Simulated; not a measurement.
## V₂O₅: geometry relaxation (part 1 of 3)

- system: V₂O₅ (Pmmn, 14 atoms in the cell)
- method: DFT PBE+D3(BJ), scalar-relativistic, plane waves, PAW, no spin polarisation

The structure derives from an entry of the Crystallography Open Database. Figures and captions count atoms from 1; the log counts them from 0 in places.

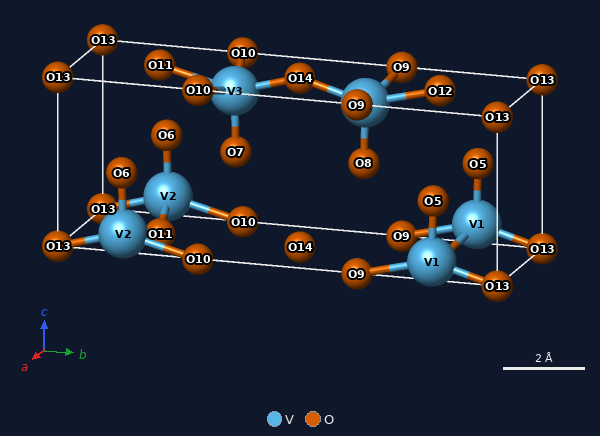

The starting structure (ball-and-stick view of the cell of the calculation, seen slightly off an axis; atoms are numbered from 1 in the order of the input). Near neighbours in the crystal (not all of them lie inside the picture): V has 5 O at 1.58 to 2.02 Å; O has 1 V at 1.58 Å; O has 3 V at 1.88 to 2.02 Å; O has 2 V at 1.78 Å.

Input file
```yaml
crystal:
  lattice:
    - [3.564, 0.0, 0.0]
    - [0.0, 11.512, 0.0]
    - [0.0, 0.0, 4.368]
  atoms:
    - { symbol: V, position: [0.0, 0.85118, 0.1083] }
    - { symbol: V, position: [0.0, 0.14882, 0.1083] }
    - { symbol: V, position: [0.5, 0.35118, 0.8917] }
    - { symbol: V, position: [0.5, 0.64882, 0.8917] }
    - { symbol: O, position: [0.0, 0.8543, 0.469] }
    - { symbol: O, position: [0.0, 0.1457, 0.469] }
    - { symbol: O, position: [0.5, 0.3543, 0.531] }
    - { symbol: O, position: [0.5, 0.6457, 0.531] }
    - { symbol: O, position: [0.0, 0.6811, 0.997] }
    - { symbol: O, position: [0.0, 0.3189, 0.997] }
    - { symbol: O, position: [0.5, 0.1811, 0.003] }
    - { symbol: O, position: [0.5, 0.8189, 0.003] }
    - { symbol: O, position: [0.0, 0.0, 0.999] }
    - { symbol: O, position: [0.5, 0.5, 0.001] }
basis:
  ecutwfc: 420
  ecutrho_ratio: 4
kpoints:
  mp_grid: { grid: [8, 2, 6] }
hamiltonian:
  xc: pbe
  dispersion: d3bj
scf:
  occupations: { method: gaussian, width: 0.05 }
output:
  forces: true
  stress: true
  eigenvalues: true
relax:
  f_tol: 0.01
  max_steps: 60
  cell: { stress_tol: 0.04 }
```

Command:
```bash
dft run input.yaml --threads 2 --pin off --max-ram 5120MiB --backend cpu --events-out ev --progress --plain --runs-dir out
```

The program's output
```
Engine: dft, x86_64-unknown-linux-gnu
Pseudopotentials: kind: paw
Pseudopotential: V, paw, valence charge 13, recommended cutoff 420 eV (normal), V.paw
Pseudopotential: O, paw, valence charge 6, recommended cutoff 420 eV (normal), O.paw
Functional definition: PBE
  parameter kappa = 0.804
  parameter beta = 0.06672455060314922
  exchange = pbe_x(kappa = kappa, mu = beta*pi^2/3)
  correlation = pbe_c(beta = beta)
Crystal: 14 atoms, lattice volume = 179.214 Å³
Basis set: ecut = 420 eV, 3495 PW (Γ), exchange–correlation on 48×160×60 points (8 copies of the dense FFT grid, shifted against one another)
Bands: 70, of which v1, the nominal top of the filled ones, is band 56 counted from 1 (55 counted from 0)
Symmetry: 8 space group operations
Space group: Pmmn (ITA 59), of the structure as read, at distance tolerance 5.6e-5 Å
k-points: 40 of 96
Non-local potential: V, projectors of the file, l = 0: 3, l = 1: 2, l = 2: 3, l = 3: 1
Non-local potential: O, projectors of the file, l = 0: 2, l = 1: 2, l = 2: 1
PAW form: soft (Blöchl's): semilocal exchange-correlation on the pseudo side does not see the compensation charge
PAW one-centre angular grid: V, 590 points (default); XC on 64 Gauss nodes
PAW one-centre angular grid: O, 110 points (default); XC on 64 Gauss nodes
Initial density: superposition of atomic densities (neutral atoms: chi_scale 0, normalization atom), corrected by the library's trained network
Initial wavefunctions: pseudopotential atomic-orbital guess
Functional: x = pbe(κ = 0.804, μ = 0.2195149727645171), c = pbe(β = 0.06672455060314922)
SCF iter   1: F=—  HF=-17333.571641 eV  |F-HF|=—  |Δ(HF+E_count)|=         —  Δρ=8.14e-3  dr2=1.43e-1  ethr=1.77e-3  ⟨swp⟩=5.0  Hψ=9969  notcnv=0  defer=36
preconditioner: auto → Resta (q_TF=auto, 2.523 Å⁻¹)  ε∞=7.6  [insulator: Δε(μ)=1.905 eV  Ē_g=9.650 eV  σ=0.050 eV  W_gap=1.00  n_scr=48 (ndim 8)  ℏωp=24.8 eV  f_vac=0.166  D(μ)=0.00/eV (n_scr^D=0)  ε∞_Penn≈7.6]
SCF iter   2: F=—  HF=-17333.572172 eV  |F-HF|=—  |Δ(HF+E_count)|=   5.31e-4  Δρ=9.16e-3  dr2=1.30e-1  ethr=1.27e-4  ⟨swp⟩=2.0  Hψ=4475  notcnv=0  defer=318
SCF iter   3: F=—  HF=-17333.558284 eV  |F-HF|=—  |Δ(HF+E_count)|=   1.39e-2  Δρ=2.74e-3  dr2=1.20e-2  ethr=1.16e-4  ⟨swp⟩=2.0  Hψ=3904  notcnv=0  defer=318
SCF iter   4: F=—  HF=-17333.558266 eV  |F-HF|=—  |Δ(HF+E_count)|=   1.79e-5  Δρ=1.15e-3  dr2=3.03e-3  ethr=1.07e-5  ⟨swp⟩=2.1  Hψ=3629  notcnv=0  defer=318
SCF iter   5: F=—  HF=-17333.558062 eV  |F-HF|=—  |Δ(HF+E_count)|=   2.04e-4  Δρ=3.55e-4  dr2=2.88e-4  ethr=2.70e-6  ⟨swp⟩=2.0  Hψ=3681  notcnv=0  defer=318
SCF iter   6: F=—  HF=-17333.558139 eV  |F-HF|=—  |Δ(HF+E_count)|=   7.69e-5  Δρ=2.03e-4  dr2=9.39e-5  ethr=2.57e-7  ⟨swp⟩=2.0  Hψ=3855  notcnv=0  defer=318
SCF iter   7: F=—  HF=-17333.558645 eV  |F-HF|=—  |Δ(HF+E_count)|=   5.06e-4  Δρ=8.60e-5  dr2=1.46e-5  ethr=8.38e-8  ⟨swp⟩=2.0  Hψ=4127  notcnv=0  defer=318
SCF iter   8: F=—  HF=-17333.558648 eV  |F-HF|=—  |Δ(HF+E_count)|=   3.49e-6  Δρ=2.90e-5  dr2=1.82e-6  ethr=1.31e-8  ⟨swp⟩=2.0  Hψ=3696  notcnv=0  defer=318
SCF iter   9: F=—  HF=-17333.558650 eV  |F-HF|=—  |Δ(HF+E_count)|=   1.50e-6  Δρ=7.88e-6  dr2=1.45e-7  ethr=1.62e-9  ⟨swp⟩=2.0  Hψ=3628  notcnv=0  defer=318
SCF iter  10: F=-17333.558650 eV  HF=-17333.558650 eV  |F-HF|=4.39e-9  |Δ(HF+E_count)|=   1.87e-7  Δρ=3.48e-6  dr2=2.74e-8  ethr=8.93e-11  ⟨swp⟩=8.5  Hψ=10668  notcnv=0
SCF 1 converged in 10 iterations: F = -17333.558650 eV  dr2 = 2.74e-8
  greatest PAW one-centre occupation: 1.000 electrons in one spin orbital (limit 2), on the V atom at site 3 (counted from 0), in its partial waves of l = 0
relax step   1: F+E_penalty+E_count = -17333.55864995 eV  Δ(F+E_penalty+E_count) = +0.000e0 eV  max|allowed force component| = 4.349e-1 eV/Å  Δτ_max = 0.0000 Å  P = +1.860 GPa  Ω = 179.214 Å³  (10 SCF iters, dr2 threshold 1.00e-7 eV, accepted)
Crystal: 14 atoms, lattice volume = 180.065 Å³
Basis set: ecut = 420 eV, 3503 PW (Γ), exchange–correlation on 48×160×60 points (8 copies of the dense FFT grid, shifted against one another)
Initial density: handed on by an earlier stage of this run
Initial wavefunctions: those handed on with the density
iter 1 solved again at ethr=1.09e-5 eV; its pass at ethr=3.10e-3 eV (dr2=1.22e-2 eV) is discarded
SCF iter   1: F=—  HF=-17333.572204 eV  |F-HF|=—  |Δ(HF+E_count)|=         —  Δρ=2.42e-3  dr2=1.13e-2  ethr=1.09e-5  ⟨swp⟩=2.2  Hψ=11886  notcnv=0
preconditioner: auto → Resta (q_TF=auto, 2.521 Å⁻¹)  ε∞=7.7  [insulator: Δε(μ)=1.823 eV  Ē_g=9.573 eV  σ=0.050 eV  W_gap=1.00  n_scr=56 (ndim 8)  ℏωp=24.8 eV  f_vac=0.164  D(μ)=0.00/eV (n_scr^D=0)  ε∞_Penn≈7.7]
SCF iter   2: F=—  HF=-17333.571242 eV  |F-HF|=—  |Δ(HF+E_count)|=   9.62e-4  Δρ=1.88e-3  dr2=4.61e-3  ethr=1.01e-5  ⟨swp⟩=2.0  Hψ=4037  notcnv=0
SCF iter   3: F=—  HF=-17333.570732 eV  |F-HF|=—  |Δ(HF+E_count)|=   5.09e-4  Δρ=8.36e-4  dr2=1.34e-3  ethr=4.11e-6  ⟨swp⟩=2.1  Hψ=3800  notcnv=0
SCF iter   4: F=—  HF=-17333.571087 eV  |F-HF|=—  |Δ(HF+E_count)|=   3.55e-4  Δρ=4.45e-4  dr2=3.14e-4  ethr=1.20e-6  ⟨swp⟩=2.0  Hψ=3227  notcnv=0
SCF iter   5: F=—  HF=-17333.571035 eV  |F-HF|=—  |Δ(HF+E_count)|=   5.23e-5  Δρ=9.84e-5  dr2=2.74e-5  ethr=2.81e-7  ⟨swp⟩=2.5  Hψ=4182  notcnv=0
SCF iter   6: F=—  HF=-17333.571036 eV  |F-HF|=—  |Δ(HF+E_count)|=   9.74e-7  Δρ=7.07e-5  dr2=1.01e-5  ethr=2.45e-8  ⟨swp⟩=2.0  Hψ=3962  notcnv=0
SCF iter   7: F=-17333.571037 eV  HF=-17333.571036 eV  |F-HF|=4.92e-7  |Δ(HF+E_count)|=   2.08e-7  Δρ=2.18e-5  dr2=1.19e-6  ethr=1.25e-9  ⟨swp⟩=4.0  Hψ=10724  notcnv=0
SCF 2 converged in 7 iterations: F = -17333.571037 eV  dr2 = 1.19e-6
relax step   2: F+E_penalty+E_count = -17333.57103663 eV  Δ(F+E_penalty+E_count) = -1.239e-2 eV  max|allowed force component| = 1.857e-1 eV/Å  Δτ_max = 0.0097 Å  P = +0.689 GPa  Ω = 180.065 Å³  energy of the carried Pulay correction = -3.606e-3 eV  (7 SCF iters, dr2 threshold 1.40e-6 eV, accepted)
Crystal: 14 atoms, lattice volume = 180.503 Å³
Basis set: ecut = 420 eV, 3519 PW (Γ), exchange–correlation on 48×160×60 points (8 copies of the dense FFT grid, shifted against one another)
iter 1 solved again at ethr=1.68e-5 eV; its pass at ethr=3.10e-3 eV (dr2=1.88e-2 eV) is discarded
SCF iter   1: F=—  HF=-17333.578094 eV  |F-HF|=—  |Δ(HF+E_count)|=         —  Δρ=3.18e-3  dr2=1.78e-2  ethr=1.68e-5  ⟨swp⟩=2.6  Hψ=11678  notcnv=0
preconditioner: auto → Resta (q_TF=auto, 2.520 Å⁻¹)  ε∞=7.7  [insulator: Δε(μ)=1.829 eV  Ē_g=9.549 eV  σ=0.050 eV  W_gap=1.00  n_scr=48 (ndim 8)  ℏωp=24.7 eV  f_vac=0.162  D(μ)=0.00/eV (n_scr^D=0)  ε∞_Penn≈7.7]
SCF iter   2: F=—  HF=-17333.576884 eV  |F-HF|=—  |Δ(HF+E_count)|=   1.21e-3  Δρ=2.62e-3  dr2=9.53e-3  ethr=1.59e-5  ⟨swp⟩=2.0  Hψ=4197  notcnv=0
SCF iter   3: F=—  HF=-17333.575866 eV  |F-HF|=—  |Δ(HF+E_count)|=   1.02e-3  Δρ=1.14e-3  dr2=2.04e-3  ethr=8.51e-6  ⟨swp⟩=2.0  Hψ=3586  notcnv=0
SCF iter   4: F=—  HF=-17333.575694 eV  |F-HF|=—  |Δ(HF+E_count)|=   1.72e-4  Δρ=5.70e-4  dr2=4.65e-4  ethr=1.83e-6  ⟨swp⟩=2.0  Hψ=3263  notcnv=0
SCF iter   5: F=—  HF=-17333.575920 eV  |F-HF|=—  |Δ(HF+E_count)|=   2.26e-4  Δρ=1.08e-4  dr2=3.19e-5  ethr=4.15e-7  ⟨swp⟩=2.4  Hψ=4148  notcnv=0
SCF iter   6: F=—  HF=-17333.575921 eV  |F-HF|=—  |Δ(HF+E_count)|=   9.53e-7  Δρ=7.69e-5  dr2=1.15e-5  ethr=2.85e-8  ⟨swp⟩=2.0  Hψ=3981  notcnv=0
SCF iter   7: F=-17333.575921 eV  HF=-17333.575921 eV  |F-HF|=3.01e-7  |Δ(HF+E_count)|=   2.85e-7  Δρ=2.59e-5  dr2=1.33e-6  ethr=1.25e-9  ⟨swp⟩=4.2  Hψ=10830  notcnv=0
SCF 3 converged in 7 iterations: F = -17333.575921 eV  dr2 = 1.33e-6
relax step   3: F+E_penalty+E_count = -17333.57592084 eV  Δ(F+E_penalty+E_count) = -4.884e-3 eV  max|allowed force component| = 2.974e-2 eV/Å  Δτ_max = 0.0130 Å  P = -0.098 GPa  Ω = 180.503 Å³  energy of the carried Pulay correction = -5.456e-3 eV  (7 SCF iters, dr2 threshold 1.40e-6 eV, accepted)
Crystal: 14 atoms, lattice volume = 180.696 Å³
Basis set: ecut = 420 eV, 3511 PW (Γ), exchange–correlation on 48×160×60 points (8 copies of the dense FFT grid, shifted against one another)
iter 1 solved again at ethr=3.32e-7 eV; its pass at ethr=3.10e-3 eV (dr2=3.71e-4 eV) is discarded
SCF iter   1: F=—  HF=-17333.575498 eV  |F-HF|=—  |Δ(HF+E_count)|=         —  Δρ=5.08e-4  dr2=4.22e-4  ethr=3.32e-7  ⟨swp⟩=2.4  Hψ=11830  notcnv=0
preconditioner: auto → Resta (q_TF=auto, 2.519 Å⁻¹)  ε∞=7.7  [insulator: Δε(μ)=1.834 eV  Ē_g=9.547 eV  σ=0.050 eV  W_gap=1.00  n_scr=48 (ndim 8)  ℏωp=24.7 eV  f_vac=0.162  D(μ)=0.00/eV (n_scr^D=0)  ε∞_Penn≈7.7]
SCF iter   2: F=—  HF=-17333.575464 eV  |F-HF|=—  |Δ(HF+E_count)|=   3.34e-5  Δρ=4.00e-4  dr2=3.12e-4  ethr=3.32e-7  ⟨swp⟩=2.0  Hψ=3985  notcnv=0
SCF iter   3: F=—  HF=-17333.575435 eV  |F-HF|=—  |Δ(HF+E_count)|=   2.95e-5  Δρ=2.27e-4  dr2=8.63e-5  ethr=2.78e-7  ⟨swp⟩=2.0  Hψ=3491  notcnv=0
SCF iter   4: F=—  HF=-17333.575717 eV  |F-HF|=—  |Δ(HF+E_count)|=   2.82e-4  Δρ=1.07e-4  dr2=2.51e-5  ethr=7.71e-8  ⟨swp⟩=2.3  Hψ=3941  notcnv=0
SCF iter   5: F=—  HF=-17333.575712 eV  |F-HF|=—  |Δ(HF+E_count)|=   4.09e-6  Δρ=2.78e-5  dr2=2.40e-6  ethr=2.24e-8  ⟨swp⟩=2.0  Hψ=3912  notcnv=0
SCF iter   6: F=—  HF=-17333.575712 eV  |F-HF|=—  |Δ(HF+E_count)|=   9.58e-8  Δρ=1.28e-5  dr2=3.89e-7  ethr=2.14e-9  ⟨swp⟩=2.0  Hψ=3980  notcnv=0
SCF iter   7: F=-17333.575712 eV  HF=-17333.575712 eV  |F-HF|=6.25e-8  |Δ(HF+E_count)|=   2.50e-9  Δρ=8.19e-6  dr2=1.45e-7  ethr=2.06e-10  ⟨swp⟩=5.2  Hψ=9448  notcnv=0
SCF 4 converged in 7 iterations: F = -17333.575712 eV  dr2 = 1.45e-7
relax step   4: F+E_penalty+E_count = -17333.57571229 eV  Δ(F+E_penalty+E_count) = +2.085e-4 eV  max|allowed force component| = 2.021e-2 eV/Å  Δτ_max = 0.0026 Å  P = -0.093 GPa  Ω = 180.696 Å³  energy of the carried Pulay correction = -6.268e-3 eV  (7 SCF iters, dr2 threshold 2.31e-7 eV, accepted)
Crystal: 14 atoms, lattice volume = 180.573 Å³
iter 1 solved again at ethr=1.06e-7 eV; its pass at ethr=3.10e-3 eV (dr2=1.18e-4 eV) is discarded
SCF iter   1: F=—  HF=-17333.576118 eV  |F-HF|=—  |Δ(HF+E_count)|=         —  Δρ=2.97e-4  dr2=1.27e-4  ethr=1.06e-7  ⟨swp⟩=2.4  Hψ=11825  notcnv=0
preconditioner: auto → Resta (q_TF=auto, 2.520 Å⁻¹)  ε∞=7.7  [insulator: Δε(μ)=1.841 eV  Ē_g=9.553 eV  σ=0.050 eV  W_gap=1.00  n_scr=48 (ndim 8)  ℏωp=24.7 eV  f_vac=0.161  D(μ)=0.00/eV (n_scr^D=0)  ε∞_Penn≈7.7]
SCF iter   2: F=—  HF=-17333.576104 eV  |F-HF|=—  |Δ(HF+E_count)|=   1.34e-5  Δρ=1.97e-4  dr2=6.70e-5  ethr=1.06e-7  ⟨swp⟩=2.0  Hψ=4145  notcnv=0
SCF iter   3: F=—  HF=-17333.576383 eV  |F-HF|=—  |Δ(HF+E_count)|=   2.79e-4  Δρ=1.72e-4  dr2=5.44e-5  ethr=5.98e-8  ⟨swp⟩=2.1  Hψ=3947  notcnv=0
SCF iter   4: F=—  HF=-17333.576375 eV  |F-HF|=—  |Δ(HF+E_count)|=   8.47e-6  Δρ=3.42e-5  dr2=1.95e-6  ethr=4.86e-8  ⟨swp⟩=2.0  Hψ=3385  notcnv=0
SCF iter   5: F=—  HF=-17333.576375 eV  |F-HF|=—  |Δ(HF+E_count)|=   1.46e-7  Δρ=1.50e-5  dr2=2.81e-7  ethr=1.74e-9  ⟨swp⟩=2.0  Hψ=3956  notcnv=0
SCF iter   6: F=-17333.576375 eV  HF=-17333.576375 eV  |F-HF|=1.44e-8  |Δ(HF+E_count)|=   4.53e-8  Δρ=4.40e-6  dr2=3.75e-8  ethr=5.36e-11  ⟨swp⟩=3.6  Hψ=11334  notcnv=0
SCF 5 converged in 6 iterations: F = -17333.576375 eV  dr2 = 3.75e-8
relax step   5: F+E_penalty+E_count = -17333.57637467 eV  Δ(F+E_penalty+E_count) = -6.624e-4 eV  max|allowed force component| = 8.589e-3 eV/Å  Δτ_max = 0.0011 Å  P = +0.010 GPa  Ω = 180.573 Å³  energy of the carried Pulay correction = -5.751e-3 eV  (6 SCF iters, dr2 threshold 6.01e-8 eV, accepted)
Initial wavefunctions: pseudopotential atomic-orbital guess (no wavefunctions were taken with the density)
iter 1 solved again at ethr=8.40e-8 eV; its pass at ethr=3.10e-3 eV (dr2=9.41e-5 eV) is discarded
```

Run time: a run of the PBE+D3(BJ) cell relaxation behind this (14 atoms in its input) took 2.5 min (wall time) on 2 threads of Intel Xeon Platinum 8175M (Skylake/Cascade Lake), with a peak memory of 0.76 GiB. The host was shared, and the program was a development build.
